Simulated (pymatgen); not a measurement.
# Replacing Ba by Ca in BaO₂: what the powder lines tell

BaO₂ in the tetragonal space group I4/mmm, a = 3.802 Å and c = 6.779 Å. Kinematic patterns for Cu Kα₁ radiation (1.5406 Å), with 10 %, 30 % and 50 % of the Ba atoms replaced at random by Ca. Each pattern is scaled to its strongest line.

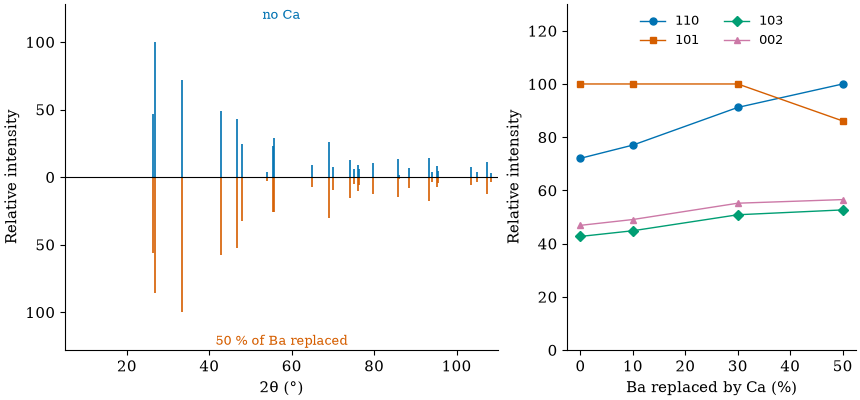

(110) at 33.30° changes most, from 72 % of the strongest line to 100 %. Ca has 20 electrons, Ba 56, so the site scatters X-rays less strongly, and lines in which it adds to or cancels the other atoms grow or fade. The cell was kept fixed, so the lines stay where they are; in a real solid solution the lattice constants would change too and shift them.

Unless a measurement is named, the values are calculated.

Measured cost of the runs behind these results (pymatgen, X-ray powder pattern, BaO2): 3 runs, 1.3 to 1.4 s each, on 1 thread of Arm Neoverse V2, shared host.
